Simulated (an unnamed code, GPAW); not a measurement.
**Accuracy in the optics of Mn2ZnAsP (model structure)**

Aim: to see which settings the spectrum of Mn2ZnAsP (model structure) depends on. The structure is a model built here, which may or may not match a known phase. It was built so: 1 of the 2 As atoms of the cell replaced by P in the P-3m1 structure of Mn2ZnAs2. The cell is first relaxed with the unnamed code.

Main program and level: GPAW 26.7.0; DFT, LDA, plane-wave PAW (GPAW data sets), scalar-relativistic, RPA, optical limit.

## (1) The starting structure

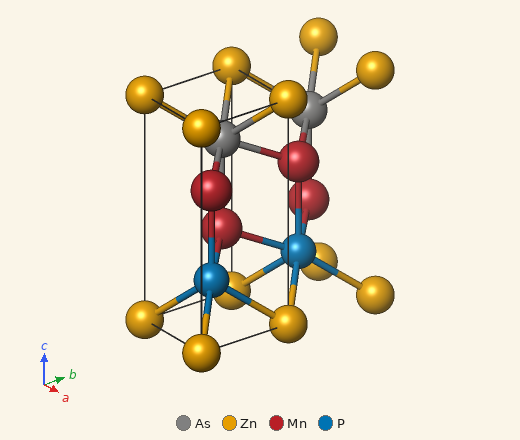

Start, viewed slightly off an axis; arsenic grey, zinc orange, manganese red, phosphorus blue. 1×2×1 cells are drawn. Bonds to atoms that aren't drawn are left out. Some periodic images of atoms are drawn too.

## (2) Relaxation

Spectra hang on bond lengths, so the cell is first brought to its minimum.

This step: DFT, LDA, plane-wave PAW, default files, scalar-relativistic, relaxation (unnamed code).

input.yaml reads:

```yaml
crystal:
  lattice:
    - [4.02961254, 0.0, 0.0]
    - [-2.01480627, 3.48974683, 0.0]
    - [0.0, 0.0, 6.46074984]
  atoms:
    - { symbol: As, position: [0.33333333, 0.66666667, 0.76793] }
    - { symbol: Zn, position: [0.0, 0.0, 0.0] }
    - { symbol: Mn, position: [0.66666667, 0.33333333, 0.63056], spin: 4.0 }
    - { symbol: Mn, position: [0.33333333, 0.66666667, 0.36944], spin: 4.0 }
    - { symbol: P, position: [0.66666667, 0.33333333, 0.23207] }
magnetization:
  spin_polarized: true
kpoints:
  mp_grid: { grid: [7, 7, 4] }
scf:
  occupations: { method: fermi_dirac, width: 0.05 }
hamiltonian:
  xc: lda
output:
  forces: true
  stress: true
relax:
  f_tol: 0.02
  max_steps: 50
  cell: {}
```

Run with:

```sh
> dft run input.yaml --threads 1 --pin off --max-ram 4096MiB --backend cpu --events-out ev --progress --plain --runs-dir out
```

Numbers of over 12 decimals in the logs are rounded to 6 here.

The program printed:

```text
Engine: dft, aarch64-unknown-linux-gnu
Pseudopotentials: kind: paw
Pseudopotential: As, paw, valence charge 15, recommended cutoff 420 eV (normal), As.paw
Pseudopotential: Zn, paw, valence charge 12, recommended cutoff 420 eV (normal), Zn.paw
Pseudopotential: Mn, paw, valence charge 15, recommended cutoff 420 eV (normal), Mn.paw
[...]
- [-1.859389, 3.220556, 4.3066345497461654e-17]
    - [-1.3809808357626393e-16, 0, 5.881888]
  atoms:
    - { symbol: As, position: [0.333333, 0.666667, 0.742502] }
    - { symbol: Zn, position: [7.995127851693212e-18, 0, 0.038898] }
    - { symbol: Mn, position: [0.666667, 0.333333, 0.621018] }
    - { symbol: Mn, position: [0.333333, 0.666667, 0.338391] }
    - { symbol: P, position: [0.666667, 0.333333, 0.259191] }
[key lines of the parts left out:]
SCF converged after 30 iterations
Magnetization: -1.9775 μB (30.0113 up, 31.9887 down)
Free energy (F): -16428.610664 eV
Fermi energy:    13.676599 eV
P = ⅓ Tr σ = 0.0062 GPa (0.062 kbar)
```

Elapsed: 6.6 min, on 1 thread of Arm Neoverse V2, shared host; peak memory 0.53 GiB.

Relaxation path:

```
step  energy less that of the first step (eV)  largest force component (eV/Å)  pressure (GPa)  volume (Å³)
   1                                   0.0000                          1.3781          -12.06        90.85
   2                                  -0.8472                          1.3825           -7.42        79.83
   3                                  -0.9192                          4.5705            1.85        71.75
   4                                  -1.3835                          0.7346           -0.77        71.37
   5                                  -1.4309                          0.4614           -0.07        70.80
   6                                  -1.4800                          0.5920            1.04        70.33
   7                                  -1.5031                          0.1057           -0.83        70.97
   8                                  -1.5049                          0.0397            0.57        70.22
   9                                  -1.5055                          0.0155            0.04        70.46
  10                                  -1.5056                          0.0112            0.03        70.44
 11*                                  -1.5021                          0.0110            0.01        70.44
```

Relaxation steps marked * repeat the geometry before them on a plane-wave basis chosen anew for their cell, so energy and pressure can jump there.

The run keeps the 6 symmetry operations that it works with, so distortions that break them were not tested.

```
conventional cell, symmetrised  before  after   change
                         a (Å)   4.030  3.719   -7.7 %
                         b (Å)   4.030  3.719   -7.7 %
                         c (Å)   6.461  5.882   -9.0 %
              volume (Å³/atom)   18.17  14.09  -22.5 %
```

The atoms that moved most (Å, as changes of fractional coordinates times the final cell):

```
atom     dx     dy      dz  length
 Zn2  0.000  0.000   0.229   0.229
 Mn4  0.000  0.000  -0.183   0.183
  P5  0.000  0.000   0.160   0.160
 As1  0.000  0.000  -0.150   0.150
 Mn3  0.000  0.000  -0.056   0.056
```

Final coordinates:

```xyz
5
Lattice="3.7188 0.0000 0.0000 -1.8594 3.2206 0.0000 0.0000 0.0000 5.8819" Properties=species:S:1:pos:R:3 pbc="T T T"
As    0.0000    2.1470    4.3673
Zn    0.0000    0.0000    0.2288
Mn    1.8594    1.0735    3.6528
Mn    0.0000    2.1470    1.9904
P     1.8594    1.0735    1.5245
```

The relaxation ends with a largest force component of 0.011 eV/Å and a pressure of 0.01 GPa.

## (3) Ground state

The self-consistent density comes first; it also tells whether there is a gap, which decides the occupations and the need for a Drude term.

This step: DFT, LDA, plane-wave PAW (GPAW data sets), scalar-relativistic, ground state (GPAW 26.7.0).

gs.py reads:

```python
from ase import Atoms
from ase.dft.bandgap import bandgap
from gpaw import GPAW, PW, FermiDirac

atoms = Atoms(['As', 'Zn', 'Mn', 'Mn', 'P'],
              cell=[[3.71877734, 0.00000000, 0.00000000],
                    [-1.85938867, 3.22055564, 0.00000000],
                    [0.00000000, 0.00000000, 5.88188844]],
              scaled_positions=[[0.33333333, 0.66666667, 0.74250218],
                                [0.00000000, 0.00000000, 0.03889790],
                                [0.66666667, 0.33333333, 0.62101802],
                                [0.33333333, 0.66666667, 0.33839116],
                                [0.66666667, 0.33333333, 0.25919074]],
              pbc=[True, True, True])
atoms.set_initial_magnetic_moments([0.0, 0.0, 4.0, 4.0, 0.0])
atoms.calc = GPAW(mode=PW(400), xc='LDA', kpts={'size': (7, 7, 4), 'gamma': True},
                  occupations=FermiDirac(0.05), maxiter=150, txt='gs.txt')
print('energy (eV)', atoms.get_potential_energy())
print('Fermi level (eV)', atoms.calc.get_fermi_level())
print('valence electrons', atoms.calc.get_number_of_electrons())
print('gap (eV)', bandgap(atoms.calc, output=None)[0])
print('direct gap (eV)', bandgap(atoms.calc, direct=True, output=None)[0])
print('moments', atoms.get_magnetic_moments().round(3).tolist())
atoms.calc.write('gs.gpw')
```

Run with:

```sh
> OMP_NUM_THREADS=1 python gs.py
```

The program printed:

```text
__  _  _
 | _ |_)|_||  |
 |__||  | ||/\| - 26.7.0

Versions:
  Python: 3.12.14
  ASE:    3.29.0
  Numpy:  2.5.5
  Scipy:  1.18.1
  Libxc:  7.0.0

Input parameters:
  mode=PW(ecut=400.0),
  kpts=MonkhorstPack(size=(7, 7, 4), gamma=True),
  maxiter=150,
  occupations=Occupations(name='fermi-dirac', width=0.05, fixmagmom=False),
  xc=XC(name='LDA')

Diagonalizing LCAO Hamiltonian
Converting LCAO to pw mode

        As
[...]
|         31 |        11.727 |     0.000 |        11.902 |     0.000 |
|        ... |               |           |               |           |
|         39 |        19.900 |     0.000 |        18.967 |     0.000 |

No gap
No difference between direct/indirect transitions

--- standard output ---
energy (eV) -35.148148
Fermi level (eV) 8.405933
valence electrons 52.0
gap (eV) 0.0
direct gap (eV) 0.0
moments [-0.041, -0.011, 1.057, 0.824, -0.035]
[key lines of the parts left out:]
Converged in 19 steps
Free energy:     -35.166699
dipole moment: (-3.865327, -5.986796, -8.420419)  # |e|*Ang
```

This step gave:

```
energy       : -35.15 eV
Fermi energy : 8.406 eV
electrons    : 52
site moments : -0.041, -0.011, 1.057, 0.824, -0.035 μB
```

There are states at the Fermi level within the smearing, so the occupations stay smeared and the carriers get a Drude term.

## (4) Bands for the response

The response needs many more empty bands than the density does.

This step: DFT, LDA, plane-wave PAW (GPAW data sets), scalar-relativistic, bands at fixed density (GPAW 26.7.0).

nscf.py reads:

```python
from ase.dft.bandgap import bandgap
from gpaw import GPAW, FermiDirac

calc = GPAW('gs.gpw').fixed_density(kpts={'size': (12, 12, 6), 'gamma': True}, nbands=56, convergence={'bands': 50},
                                    occupations=FermiDirac(0.05), txt='nscf.txt')
print('gap (eV)', bandgap(calc, output=None)[0])
print('direct gap (eV)', bandgap(calc, direct=True, output=None)[0])
calc.write('full.gpw', mode='all')
```

Run with:

```sh
> OMP_NUM_THREADS=1 python nscf.py
```

The program printed:

```text
Diagonalizing LCAO Hamiltonian
Converting LCAO to pw mode
convergence criteria:
- Maximum integral of absolute [eigenst]ate change: 4e-08 eV^2 / valence electron
maximum number of iterations: 150

SCF iterations
|iter     |      energy | eigst |  dens |  magmom |
|iter:   1||             | +2.25 |       |  +1.8836|
|iter:   2||             | +1.65 |       |  +1.8836|
|iter:   3||             | +0.98 |       |  +1.8836|
[...]
|iter:  12||             | -6.36 |       |  +1.8836|
|iter:  13||             | -7.07 |       |  +1.8836|
|iter:  14||             | -7.57c|       |  +1.8836|
SCF steps: 14
  __  _  _
 | _ |_)|_||  |
 |__||  | ||/\| - 26.7.0

Versions:
  Python: 3.12.14
  ASE:    3.29.0
  Numpy:  2.5.5
  Scipy:  1.18.1
  Libxc:  7.0.0

Input parameters:
  mode=PW(ecut=400.0),
  convergence={'bands': 50},
  gpts=array([18, 18, 28]),
  kpts=MonkhorstPack(size=(12, 12, 6), gamma=True),
  maxiter=150,
  nbands=56,
  occupations=Occupations(name='fermi-dirac', width=0.05, fixmagmom=False),
  parallel={},
  xc=XC(name='LDA')

--- standard output ---
gap (eV) 0.0
direct gap (eV) 0.0
```

## (5) Dielectric function, RPA

Local fields let the induced charge screen the field inside the cell, which as a rule lowers ε, most along directions where the density is uneven.

This step: DFT, LDA, plane-wave PAW (GPAW data sets), scalar-relativistic, RPA, optical limit (GPAW 26.7.0).

df.py reads:

```python
from gpaw.response.df import DielectricFunction

df = DielectricFunction('full.gpw', frequencies={'type': 'nonlinear', 'domega0': 0.03, 'omega2': 8},
                        ecut=50,
                        eta=0.15,
                        nbands=50,
                        rate=0.1,
                        txt='df.txt')
for direction in ['x', 'z']:
    df.get_dielectric_function(xc='RPA', direction=direction, filename=f'df_{direction}.csv')
```

Run with:

```sh
> OMP_NUM_THREADS=1 python df.py
```

The program printed:

```text
Using integrator: PointIntegrator
NonLinearFrequencyDescriptor(from 0.000 to 100.485 eV, 541 points)
Nonperiodic BCs:  [False False False]
Using integrator: PointIntegrator
NonLinearFrequencyDescriptor(from 0.000 to 100.485 eV, 541 points)
Nonperiodic BCs:  [False False False]
Using integrator: PointIntegrator

Calculating chi0 body with:
    Ground state adapter containing:
    Number of spins: 2
    Number of kpoints: 864
    Number of irreducible kpoints: 242
    Number of completely occupied states: 23
    Number of partially occupied states: 29

[...]
Integral kind: spectral function wings

Calculating drude chi0 with:
    Number of frequency points:541
    Plasma frequency decay rate: 0.1 eV

    Ground state adapter containing:
    Number of spins: 2
    Number of kpoints: 864
    Number of irreducible kpoints: 242
    Number of completely occupied states: 23
    Number of partially occupied states: 29

Symmetries of q_c:
    Direct symmetries (Uq -> q): 2
    Indirect symmetries (TUq -> q): 2
In total 4 allowed symmetries.

242 groups of equivalent kpoints. 71.990741% reduction.

Integral kind: intraband
Plasma frequency:
[[3.48-0.j 0.  +0.j 0.  +0.j]
 [0.  +0.j 3.48+0.j 0.01-0.j]
 [0.  +0.j 0.01-0.j 1.68-0.j]]
```

The Im ε has structure finer than the step of the table below, so its rows give means over 1 eV, whole bins alone (the curve runs from 0.305 to 15.0 eV). Peaks (eV: height): E ∥ z 1.5: 31.5.

Sum at mesh points, not converged in k. Table of Im ε by photon energy; means over each step:

```
photon energy (eV)  E ∥ x  E ∥ z
                 1   36.1   27.5
                 2   23.3   19.3
                 3   13.4   12.3
                 4   9.04   9.65
                 5   7.89   8.30
                 6   7.13   8.86
                 7   4.19   6.55
                 8   4.65   4.96
                 9   4.09   4.33
                10   3.01   2.43
                11   2.16   1.71
                12   1.71   1.34
                13   1.42   1.31
                14   1.16   1.08
```

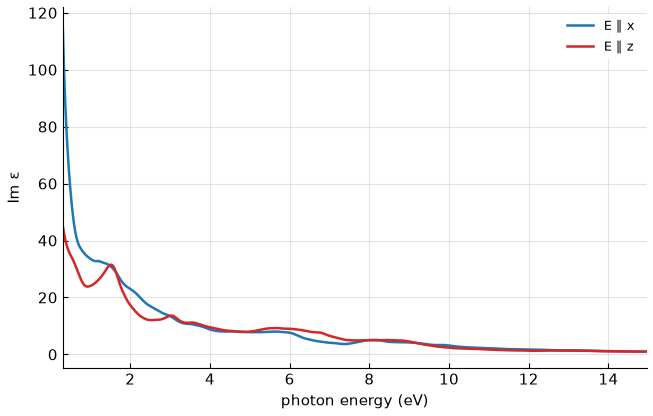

Im ε, plotted against photon energy.

## (6) Local-field cutoff, 20 eV

Local fields come from the short-wavelength part of the response; the cutoff sets how many plane waves describe it.

df.py reads:

```python
from gpaw.response.df import DielectricFunction

df = DielectricFunction('full.gpw', frequencies={'type': 'nonlinear', 'domega0': 0.03, 'omega2': 8},
                        ecut=20,
                        eta=0.15,
                        nbands=50,
                        rate=0.1,
                        txt='df.txt')
for direction in ['z']:
    df.get_dielectric_function(xc='RPA', direction=direction, filename=f'df_{direction}.csv')
```

Run with:

```sh
> OMP_NUM_THREADS=1 python df.py
```

The program printed:

```text
Using integrator: PointIntegrator
NonLinearFrequencyDescriptor(from 0.000 to 100.485 eV, 541 points)
Nonperiodic BCs:  [False False False]
Using integrator: PointIntegrator
NonLinearFrequencyDescriptor(from 0.000 to 100.485 eV, 541 points)
Nonperiodic BCs:  [False False False]
Using integrator: PointIntegrator

Calculating chi0 body with:
    Ground state adapter containing:
    Number of spins: 2
    Number of kpoints: 864
    Number of irreducible kpoints: 242
    Number of completely occupied states: 23
    Number of partially occupied states: 29

[...]
Integral kind: spectral function wings

Calculating drude chi0 with:
    Number of frequency points:541
    Plasma frequency decay rate: 0.1 eV

    Ground state adapter containing:
    Number of spins: 2
    Number of kpoints: 864
    Number of irreducible kpoints: 242
    Number of completely occupied states: 23
    Number of partially occupied states: 29

Symmetries of q_c:
    Direct symmetries (Uq -> q): 2
    Indirect symmetries (TUq -> q): 2
In total 4 allowed symmetries.

242 groups of equivalent kpoints. 71.990741% reduction.

Integral kind: intraband
Plasma frequency:
[[3.48-0.j 0.  +0.j 0.  +0.j]
 [0.  +0.j 3.48+0.j 0.01-0.j]
 [0.  +0.j 0.01-0.j 1.68-0.j]]
```

The local-field cutoff is low, so local fields may not be converged.

The Im ε has structure finer than the step of the table below, so its rows give means over 1 eV, whole bins alone (the curve runs from 0.305 to 15.0 eV). Peaks (eV: height): base run 1.5: 31.5; local-field cutoff, 20 eV 1.5: 31.8.

The runs together. Table of Im ε by photon energy; means over each step:

```
photon energy (eV)  base run  local-field cutoff, 20 eV
                 1      27.5                       27.6
                 2      19.3                       19.4
                 3      12.3                       12.4
                 4      9.65                       9.67
                 5      8.30                       8.34
                 6      8.86                       8.91
                 7      6.55                       6.55
                 8      4.96                       4.98
                 9      4.33                       4.28
                10      2.43                       2.41
                11      1.71                       1.73
                12      1.34                       1.36
                13      1.31                       1.33
                14      1.08                       1.08
```

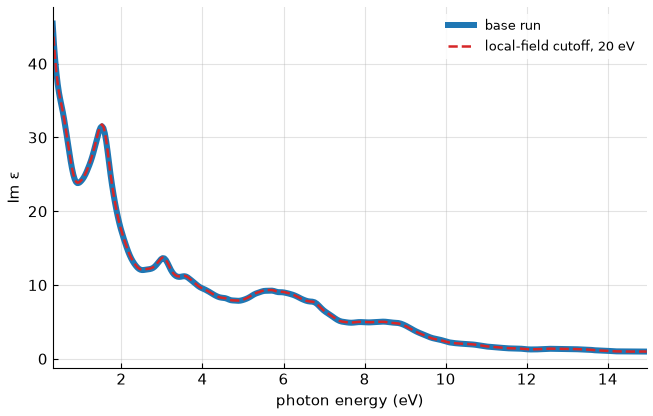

Im ε against photon energy.

(Continued in part 2 of 2.)

[Machine, clock and banner lines and Python warnings are left out of the logs.]

[Logs are printed without paths, hosts, clocks, repeated set-up lines and the standing remarks that a program may print on its own settings, such as how far it seeks lower states.]

[Hosts, paths, dates, database ids (printed as entryN), source tags and the programs' standing remarks are cut or masked in the printed files.]
